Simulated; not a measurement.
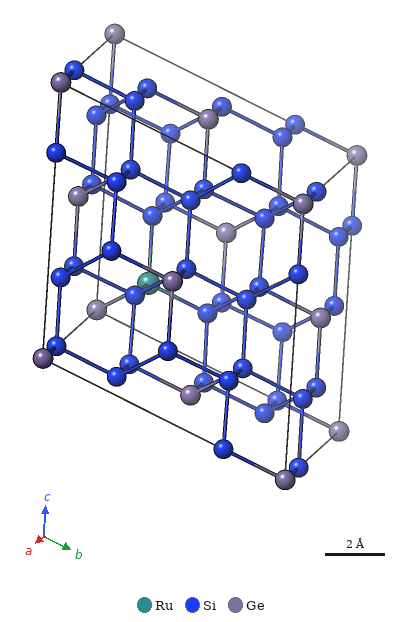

**Figure 1.** The structure as given in the input (ball-and-stick view of the cell of the calculation, seen slightly off an axis).

**Geometry relaxation of Ge₄RuSi₂₇ (part 1 of 3)**

The run: geometry relaxation of Ge₄RuSi₂₇ (defect cell, 32 atoms in the cell). Method and program: DFT PBE, scalar-relativistic, plane waves, PAW, spin-polarised.

The structure derives from a Materials Project entry. It belongs to a series of runs on one base structure; here: Ru on a Si site (e), charge +0, atoms relaxed at the host's cell, started again with a moment of 2 μB.

The program's output:
```
Engine: dft, x86_64-unknown-linux-gnu
Pseudopotentials: kind: paw
Pseudopotential: Ru, paw, valence charge 16, recommended cutoff 420 eV (normal), Ru.paw
Pseudopotential: Si, paw, valence charge 4, recommended cutoff 420 eV (normal), Si.paw
Pseudopotential: Ge, paw, valence charge 14, recommended cutoff 420 eV (normal), Ge.paw
Functional definition: PBE
  parameter kappa = 0.804
  parameter beta = 0.06672455060314922
  exchange = pbe_x(kappa = kappa, mu = beta*pi^2/3)
  correlation = pbe_c(beta = beta)
Crystal: 32 atoms, lattice volume = 665.757 Å³
Basis set: ecut = 420 eV, 12887 PW (Γ), exchange–correlation on 128×128×128 points (8 copies of the dense FFT grid, shifted against one another)
Bands: 123, of which v1, the nominal top of the filled ones, is band 90 counted from 1 (89 counted from 0)
Symmetry: 6 space group operations
Space group: R3m (ITA 160), of the structure as read, at distance tolerance 8.7e-5 Å
Magnetic group: BNS 160.65 (UNI 1295), of the structure as read, at distance tolerance 8.7e-5 Å
k-points: 6 of 27 (time reversal used)
Non-local potential: Ru, projectors of the file, l = 0: 3, l = 1: 2, l = 2: 2, l = 3: 1
Non-local potential: Si, projectors of the file, l = 0: 2, l = 1: 2, l = 2: 2
Non-local potential: Ge, projectors of the file, l = 0: 2, l = 1: 2, l = 2: 3, l = 3: 1
PAW form: soft (Blöchl's): semilocal exchange-correlation on the pseudo side does not see the compensation charge
PAW one-centre angular grid: Ru, 590 points (default); XC on 64 Gauss nodes
PAW one-centre angular grid: Si, 110 points (default); XC on 64 Gauss nodes
PAW one-centre angular grid: Ge, 590 points (default); XC on 64 Gauss nodes
Initial density: superposition of atomic densities (chi_scale 0.1, normalization cell)
Starting moments: Σ|m| = 2 μB on 1 of 32 sites
Initial wavefunctions: pseudopotential atomic-orbital guess
Functional: x = pbe(κ = 0.804, μ = 0.2195149727645171), c = pbe(β = 0.06672455060314922)
SCF iter   1: F=—  HF=-40225.756180 eV  |F-HF|=—  |Δ(HF+E_count)|=         —  Δρ=2.53e-2 (↑2.53e-2 ↓2.26e-2)  dr2=1.23e1  dr2_m=3.79e-1  M=0.000 μB ∫|m|=1.730 μB  β_m=0.30  ethr=3.10e-3  ⟨swp⟩=6.5  Hψ=6283  notcnv=0  defer=101
Mixer restart at iter 1: flushing history
preconditioner: auto → Resta (q_TF=auto, 2.194 Å⁻¹)  ε∞=5.6  [insulator: Δε(μ)=0.222 eV  Ē_g=7.714 eV  σ=0.020 eV  W_gap=1.00  n_scr=134 (ndim 8)  ℏωp=16.5 eV  f_vac=0.000  D(μ)=0.00/eV (n_scr^D=0)  ε∞_Penn≈5.6]
spin=Collinear: Resta preconditioning applied to the charge; magnetization (m = ρ↑ − ρ↓) channel mixes plain (no charge-response kernel on spin).
SCF iter   2: F=—  HF=-40224.462542 eV  |F-HF|=—  |Δ(HF+E_count)|=    1.29e0  Δρ=1.80e-2 (↑1.80e-2 ↓1.73e-2)  dr2=6.49e0  dr2_m=2.30e-1  M=0.000 μB ∫|m|=1.550 μB  β_m=0.65  ethr=3.10e-3  ⟨swp⟩=2.2  Hψ=1852  notcnv=0  defer=184
SCF iter   3: F=—  HF=-40223.938370 eV  |F-HF|=—  |Δ(HF+E_count)|=   5.24e-1  Δρ=4.22e-3 (↑4.22e-3 ↓3.45e-3)  dr2=2.55e-1  dr2_m=4.61e-2  M=0.000 μB ∫|m|=0.789 μB  β_m=0.69  ethr=3.10e-3  ⟨swp⟩=3.0  Hψ=2353  notcnv=0  defer=311
SCF iter   4: F=—  HF=-40224.129138 eV  |F-HF|=—  |Δ(HF+E_count)|=         —  Δρ=3.31e-3 (↑2.23e-3 ↓3.31e-3)  dr2=6.18e-2  dr2_m=4.08e-2  M=0.000 μB ∫|m|=0.268 μB  β_m=0.69  ethr=1.41e-4  ⟨swp⟩=2.5  Hψ=2665  notcnv=0  defer=311
Mixer restart at iter 4: flushing history
SCF iter   5: F=—  HF=-40224.169085 eV  |F-HF|=—  |Δ(HF+E_count)|=   3.99e-2  Δρ=1.55e-3 (↑1.34e-3 ↓1.55e-3)  dr2=1.70e-2  dr2_m=1.02e-2  M=0.000 μB ∫|m|=0.151 μB  β_m=0.84  ethr=3.43e-5  ⟨swp⟩=3.0  Hψ=2742  notcnv=0  defer=311
SCF iter   6: F=—  HF=-40224.182976 eV  |F-HF|=—  |Δ(HF+E_count)|=   1.39e-2  Δρ=4.85e-4 (↑3.16e-4 ↓4.85e-4)  dr2=3.87e-3  dr2_m=2.62e-4  M=0.000 μB ∫|m|=0.034 μB  β_m=0.71  ethr=9.44e-6  ⟨swp⟩=2.8  Hψ=2803  notcnv=0  defer=308
SCF iter   7: F=—  HF=-40224.179775 eV  |F-HF|=—  |Δ(HF+E_count)|=   3.20e-3  Δρ=8.91e-5 (↑7.45e-5 ↓8.91e-5)  dr2=1.67e-4  dr2_m=9.05e-6  M=0.000 μB ∫|m|=0.009 μB  β_m=0.83  ethr=2.15e-6  ⟨swp⟩=2.0  Hψ=2616  notcnv=0  defer=308
SCF iter   8: F=—  HF=-40224.180401 eV  |F-HF|=—  |Δ(HF+E_count)|=   6.27e-4  Δρ=5.65e-5 (↑5.65e-5 ↓5.24e-5)  dr2=1.69e-4  dr2_m=3.01e-7  M=0.000 μB ∫|m|=0.003 μB  β_m=0.88  ethr=9.30e-8  ⟨swp⟩=2.0  Hψ=2531  notcnv=0  defer=308
SCF iter   9: F=—  HF=-40224.180631 eV  |F-HF|=—  |Δ(HF+E_count)|=   2.30e-4  Δρ=3.41e-5 (↑3.41e-5 ↓1.96e-5)  dr2=4.54e-5  dr2_m=6.02e-7  M=0.000 μB ∫|m|=0.002 μB  β_m=0.94  ethr=9.30e-8  ⟨swp⟩=2.0  Hψ=2545  notcnv=0  defer=308
SCF iter  10: F=—  HF=-40224.180681 eV  |F-HF|=—  |Δ(HF+E_count)|=   4.98e-5  Δρ=1.25e-5 (↑4.18e-6 ↓1.25e-5)  dr2=3.32e-6  dr2_m=2.05e-7  M=0.000 μB ∫|m|=0.001 μB  β_m=0.97  ethr=2.52e-8  ⟨swp⟩=3.1  Hψ=2705  notcnv=0  defer=308
SCF iter  11: F=—  HF=-40224.180687 eV  |F-HF|=—  |Δ(HF+E_count)|=   6.23e-6  Δρ=3.88e-6 (↑1.89e-6 ↓3.88e-6)  dr2=4.32e-7  dr2_m=7.99e-9  M=0.000 μB ∫|m|=0.000 μB  β_m=0.98  ethr=1.85e-9  ⟨swp⟩=2.1  Hψ=2551  notcnv=0  defer=308
SCF iter  12: F=-40224.180687 eV  HF=-40224.180688 eV  |F-HF|=1.46e-6  |Δ(HF+E_count)|=   1.09e-6  Δρ=4.73e-6 (↑4.73e-6 ↓4.70e-6)  dr2=1.55e-6  dr2_m=5.11e-11  M=0.000 μB ∫|m|=0.000 μB  ethr=2.40e-10  ⟨swp⟩=15.5  Hψ=12753  notcnv=0
WARN: the starting moments were not kept: the SCF closed with an absolute magnetisation of 2.4e-5 μB, where they sum to 2 μB in size (1 site). That is at most 0.1 of that sum. Measured as dr2_m measures the in/out step, that magnetisation stands 1.5e-11 eV from none, at or under the dr2_threshold of 1.6e-5 eV: it is no larger than a step whose dr2_m would equal this threshold. The system may hold no moment; this SCF shows only that its start led to no more than that. To try another start: raise the starting moments (crystal.atoms[].spin, magnetization.per_species, magnetization.initial_magnetization, or on a non-collinear deck that types none of these the spinor_matrix: blocks that start its atoms; where the total moment is fixed, keep their sum and leave initial_magnetization as it is; typed ones take the place of any that the run laid by itself, positive ones on a crystal's lanthanoids without a Hubbard term where scf.initial_density.shell_occupations: [] is typed) or, if the notice of its spin-set hold's release reads "site moments contracting" or "site moments show no strong build", lengthen the hold (scf.mixing.spin_hold: { on: { confirm: 4 } }). Each may lead to a state that holds a moment. A second SCF, from the converged charge density, with the starting moments and any scf.initial_density.shell_occupations laid on it anew, would have followed, and was not run: the deck does not ask for one (magnetization.retry_lost_moments is false, the default). To let it run, set magnetization.retry_lost_moments: true and run the deck again, where that key's refused combinations let it; where memory then withholds it, that run's warning says so.
SCF 1 converged in 12 iterations: F = -40224.180687 eV  dr2 = 1.55e-6
  greatest PAW one-centre occupation: 0.999 electrons in one spin orbital (limit 2), on the Ru atom at site 0 (counted from 0), in its partial waves of l = 0
relax step   1: F+E_penalty+E_count = -40224.18068667 eV  Δ(F+E_penalty+E_count) = +0.000e0 eV  max|allowed force component| = 8.736e-3 eV/Å  Δτ_max = 0.0000 Å  (12 SCF iters, dr2 threshold 1.56e-5 eV, accepted)
Initial density: handed on by an earlier stage of this run
Starting moments: Σ|m| = 2 μB on 1 of 32 sites; this step starts from the density that it was given
Initial wavefunctions: those handed on with the density
iter 1 solved again at ethr=3.78e-11 eV; its pass at ethr=3.10e-3 eV (dr2=6.80e-8 eV) is discarded
SCF iter   1: F=—  HF=-40224.180688 eV  |F-HF|=—  |Δ(HF+E_count)|=         —  Δρ=1.07e-6 (↑1.07e-6 ↓1.02e-6)  dr2=6.84e-8  dr2_m=5.33e-11  M=0.000 μB ∫|m|=0.000 μB  β_m=0.65  ethr=3.78e-11  ⟨swp⟩=1.0  Hψ=3504  notcnv=0
preconditioner: auto → Resta (q_TF=auto, 2.194 Å⁻¹)  ε∞=5.7  [insulator: Δε(μ)=0.854 eV  Ē_g=7.598 eV  σ=0.020 eV  W_gap=1.00  n_scr=134 (ndim 8)  ℏωp=16.5 eV  f_vac=0.000  D(μ)=0.00/eV (n_scr^D=0)  ε∞_Penn≈5.7]
spin=Collinear: Resta preconditioning applied to the charge; magnetization (m = ρ↑ − ρ↓) channel mixes plain (no charge-response kernel on spin).
SCF iter   2: F=—  HF=-40224.180688 eV  |F-HF|=—  |Δ(HF+E_count)|=   7.28e-8  Δρ=5.13e-7 (↑5.12e-7 ↓5.13e-7)  dr2=1.28e-8  dr2_m=1.48e-11  M=0.000 μB ∫|m|=0.000 μB  β_m=0.51  ethr=3.78e-11  ⟨swp⟩=2.0  Hψ=2556  notcnv=0
SCF iter   3: F=—  HF=-40224.180688 eV  |F-HF|=—  |Δ(HF+E_count)|=   3.27e-8  Δρ=1.31e-6 (↑1.30e-6 ↓1.31e-6)  dr2=1.34e-7  dr2_m=5.46e-12  M=0.000 μB ∫|m|=0.000 μB  β_m=0.70  ethr=7.09e-12  ⟨swp⟩=2.0  Hψ=2328  notcnv=0
SCF iter   4: F=-40224.180688 eV  HF=-40224.180688 eV  |F-HF|=3.24e-9  |Δ(HF+E_count)|=   1.28e-8  Δρ=2.55e-7 (↑2.55e-7 ↓2.44e-7)  dr2=3.46e-9  dr2_m=3.42e-13  M=0.000 μB ∫|m|=0.000 μB  ethr=7.09e-12  ⟨swp⟩=5.2  Hψ=7434  notcnv=0
the starting moments were not kept: the SCF closed with an absolute magnetisation of 8.5e-7 μB, where they sum to 2 μB in size (1 site). That is at most 0.1 of that sum. Measured as dr2_m measures the in/out step, that magnetisation stands 3.6e-14 eV from none, at or under the dr2_threshold of 1.0e-7 eV: it is no larger than a step whose dr2_m would equal this threshold.
SCF 2 converged in 4 iterations: F = -40224.180688 eV  dr2 = 3.46e-9
relax step   2: F+E_penalty+E_count = -40224.18068797 eV  Δ(F+E_penalty+E_count) = -1.307e-6 eV  max|allowed force component| = 8.867e-3 eV/Å  Δτ_max = 0.0000 Å  (4 SCF iters, accepted)
```

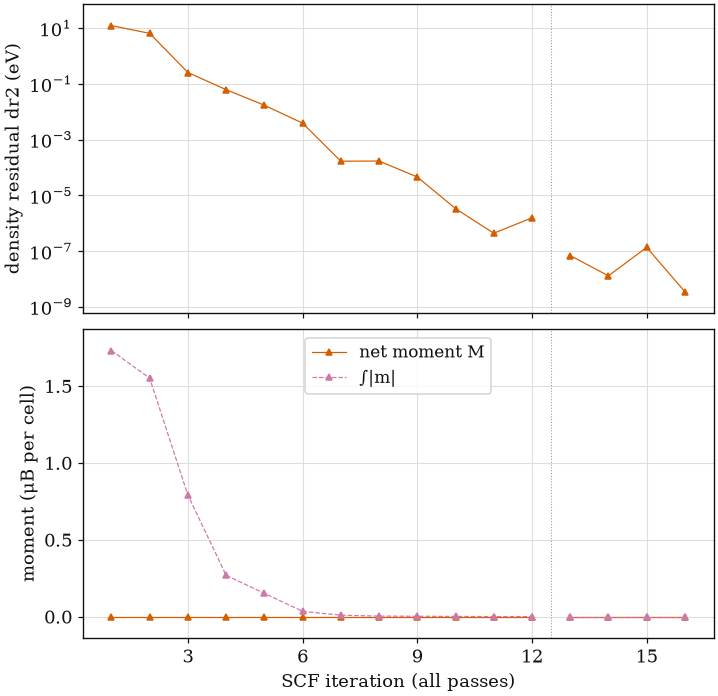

**Figure 2.** Convergence of the self-consistent field: density residual dr2 and magnetic moment against the SCF iteration. The dotted lines part the SCF passes of the relaxation: geometry steps, rejected trials and re-solves on a re-selected basis. The passes take 12 and 4 iterations. The net moment stays at 0.0 μB per cell, and ∫|m| falls to zero.

```
SCF converged after 4 iterations
Magnetization: 0.0000 μB (90.0000 up, 90.0000 down)
Absolute magnetization: 0.0000 μB (∫|ρ↑−ρ↓|, with the PAW one-centre terms)
Spin contamination: 0.0000 ħ² per cell (⟨S²⟩ above its minimum at these occupations)
Per-site moments (μB) at R_I (Å): [(2.0047324578189695e-7, 0.959087091846946), (1.9462825362079768e-9, 0.9797362271256973), (1.9462824929161195e-9, 0.979736227125697), (1.9462824952734006e-9, 0.979736227125697), (1.7008903795292688e-9, 0.9766256527970002), (7.728752109475707e-10, 0.9768939634099937), (7.728751527794739e-10, 0.9768939634099931), (5.0763506619940986e-9, 0.959087091846946), (5.076350707522482e-9, 0.9590870918469463), (1.7008903433329826e-9, 0.9766256527970015), (7.728751662113434e-10, 0.9768939634099931), (7.728751528355238e-10, 0.9768939634099931), (5.076350459086535e-9, 0.959087091846946), (7.72875094764118e-10, 0.9768939634099931), (1.700890102727244e-9, 0.9766256527970002), (7.728751119106659e-10, 0.9768939634099937), (-8.548014553318985e-9, 0.9766256527970002), (-1.052847556400541e-8, 0.9769690666479649), (-1.021897310186454e-8, 0.9768939634099931), (-1.0528475586215255e-8, 0.9769690666479649), (-8.548014447426292e-9, 0.9766256527970008), (-1.0218972976116862e-8, 0.9768939634099937), (-1.0528475613867213e-8, 0.9769690666479649), (-1.0528475486928177e-8, 0.9769690666479649), (-8.548014538646791e-9, 0.9766256527970002), (-1.0528475519140309e-8, 0.9769690666479649), (-1.0528475539942346e-8, 0.9769690666479649), (-1.0218973031888547e-8, 0.9768939634099931), (-1.2967167129623547e-10, 0.9925207121140697), (-1.296716629692618e-10, 0.9925207121140697), (-1.2967178805700003e-10, 0.9925207121140699), (-6.163811911702543e-9, 0.9881027593156411)]
Free energy (F): -40224.180688 eV
Harris-Foulkes:  -40224.180688 eV  (|F-HF|=3.24e-9)
Internal energy: -40224.180688 eV  (E = F + TS)
E sigma→0 (E₀):  -40224.180688 eV
Fermi energy:    6.671259 eV
--- Per-component energies (eV) ---
  E_band       = -828.677515
  E_kinetic    = 2041.281095
  E_local      = -16041.785567  (includes V_loc(G=0)·N_el)
  E_nonlocal   = 2719.156455
  E_hartree    = 6874.696196
  E_xc         = -1977.346579
  E_vxc        = -1752.250349  (∫ρ·V_xc dr)
  E_paw        = -25386.811953  (= ΣΔE_a)
  E_vpaw       = -1544.476196  (= ΣTr[D̂ρ^β])
  E_aug_tail   = 0.001165  (compensation charges beyond the density's cutoff)
  E_ewald      = -8453.371499
  E_smearing   = -0.000000  (= −TS)
  E_closure    = -0.000000  (closes the sum)
  Σ components = -40224.180688   (vs F -40224.180688, Δ=0.00e0)
--- Forces (eV/Å), atoms counted from 1 ---
  atom   1  Ru    -0.00164900    -0.00164900    -0.00164900
  atom   2  Si    -0.00030658    -0.00030658     0.00061573
  atom   3  Si    -0.00030658     0.00061573    -0.00030658
  atom   4  Si     0.00061573    -0.00030658    -0.00030658
  atom   5  Si     0.00565063    -0.00124969    -0.00124969
  atom   6  Si     0.00222084    -0.00503723    -0.00096896
  atom   7  Si     0.00222084    -0.00096896    -0.00503723
  atom   8  Si     0.00447754     0.00029441     0.00029441
  atom   9  Si     0.00029441     0.00029441     0.00447754
  atom  10  Si    -0.00124969    -0.00124969     0.00565063
  atom  11  Si    -0.00096896    -0.00503723     0.00222084
  atom  12  Si    -0.00503723    -0.00096896     0.00222084
  atom  13  Si     0.00029441     0.00447754     0.00029441
  atom  14  Si    -0.00096896     0.00222084    -0.00503723
  atom  15  Si    -0.00124969     0.00565063    -0.00124969
  atom  16  Si    -0.00503723     0.00222084    -0.00096896
  atom  17  Si     0.00309937    -0.00014558     0.00309937
  atom  18  Si     0.00208083     0.00074284    -0.00093381
  atom  19  Si     0.00105639     0.00315606     0.00105639
  atom  20  Si    -0.00093381     0.00074284     0.00208083
  atom  21  Si     0.00309937     0.00309937    -0.00014558
  atom  22  Si     0.00105639     0.00105639     0.00315606
  atom  23  Si     0.00208083    -0.00093381     0.00074284
  atom  24  Si    -0.00093381     0.00208083     0.00074284
  atom  25  Si    -0.00014558     0.00309937     0.00309937
  atom  26  Si     0.00074284     0.00208083    -0.00093381
  atom  27  Si     0.00074284    -0.00093381     0.00208083
  atom  28  Si     0.00315606     0.00105639     0.00105639
  atom  29  Ge     0.00192528    -0.00358011    -0.00358011
  atom  30  Ge    -0.00358011     0.00192528    -0.00358011
  atom  31  Ge    -0.00358011    -0.00358011     0.00192528
  atom  32  Ge    -0.00886679    -0.00886679    -0.00886679
  max |Σ_I F_I| component: 5.05e-7 eV/Å
--- Band table (eV; the first three rows and the last of 12) ---
  k-point 0 ↑: bands = ["-65.2454", "-35.3279", "-35.3279", "-35.3189", "-17.6097", "-17.6096", "-17.6096", "-17.6073", "-17.6073", "-17.6072", "-17.6030", "-17.6030", "-17.6030", "-17.5844", "-17.5844", "-17.5843", "-17.5811", "-17.5811", "-17.5811", "-17.5568", "-17.5568", "-17.5463", "-17.5306", "-17.5306", "-5.3133", "-3.6738", "-3.6738", "-3.5275", "-3.3371", "-3.3371", "-3.3310", "-3.3164", "-3.3164", "-3.3064", "-3.2189", "-3.2189", "-2.4316", "-1.7427", "-1.2432", "-1.2432", "-1.2213", "-1.2213", "-0.5578", "0.7146", "0.7146", "0.8170", "1.0238", "1.0238", "1.0471", "1.0471", "1.0766", "1.0797", "1.1563", "1.1563", "2.6263", "2.7155", "2.7535", "2.7535", "2.7678", "2.7678", "2.8531", "2.8531", "2.8723", "3.1491", "3.1491", "3.1812", "3.6896", "3.7294", "3.7294", "3.9099", "3.9819", "3.9819", "4.0297", "4.5229", "4.5229", "4.6021", "4.6211", "4.6211", "5.0546", "5.1967", "5.2136", "5.2136", "5.2590", "5.2590", "5.3014", "5.8220", "5.8220", "6.1176", "6.1283", "6.1283", "7.1494", "7.5324", "7.5324", "7.5750", "7.7001", "7.7001", "8.0427", "8.0785", "8.0785", "8.8422", "8.8422", "8.8550", "8.9518", "8.9776", "8.9776", "9.0395", "9.0795", "9.0795", "9.1347", "9.3808", "9.3808", "9.5924", "9.5924", "9.6200", "10.2140", "11.1745", "11.2141", "11.2141", "11.2233", "11.2334", "11.2334", "11.2353", "11.3703"]
  k-point 1 ↑: bands = ["-65.2454", "-35.3279", "-35.3279", "-35.3189", "-17.6097", "-17.6096", "-17.6096", "-17.6073", "-17.6072", "-17.6072", "-17.6030", "-17.6030", "-17.6030", "-17.5844", "-17.5844", "-17.5843", "-17.5811", "-17.5811", "-17.5811", "-17.5568", "-17.5568", "-17.5463", "-17.5306", "-17.5306", "-5.0861", "-4.4163", "-3.9392", "-3.8091", "-3.7187", "-3.6027", "-3.1498", "-3.0379", "-2.8342", "-2.7729", "-2.6437", "-2.5839", "-2.3256", "-2.3046", "-1.8597", "-1.3632", "-0.8958", "-0.2758", "-0.1339", "-0.0343", "0.0108", "0.0286", "0.0467", "0.5116", "0.8872", "0.9503", "1.1546", "1.2241", "1.4155", "2.1661", "2.4019", "2.8040", "2.8324", "2.8977", "2.9670", "3.0012", "3.0870", "3.1745", "3.3829", "3.5110", "3.5249", "3.6308", "3.7972", "3.8662", "3.9000", "4.0303", "4.0684", "4.1430", "4.1789", "4.2035", "4.3421", "4.4715", "4.4906", "4.5401", "4.6432", "4.6949", "4.8705", "4.9888", "5.0880", "5.2357", "5.2362", "5.4597", "5.5452", "5.7565", "5.7643", "6.2442", "7.1995", "7.2673", "7.6112", "7.6982", "8.0164", "8.1328", "8.3846", "8.5133", "8.5469", "9.0393", "9.0479", "9.0980", "9.1624", "9.2095", "9.2618", "9.3026", "9.3619", "9.4002", "9.5050", "9.5507", "9.6197", "9.6402", "9.7054", "9.9502", "9.9571", "10.0568", "10.1269", "10.1393", "10.2522", "10.3177", "10.3788", "10.5103", "10.5233"]
```

The PBE relaxation behind this (32 atoms in its input) took 39 s (wall time) on 4 threads of AMD EPYC 9R45 (Zen 5), with a peak memory of 2.3 GiB. Launch command: `dft run input.yaml --threads 4 --pin off --max-ram 10240MiB --backend cpu --events-out ev --progress --plain --runs-dir out`. The machine was shared, so the time is rough. The program was a development build.
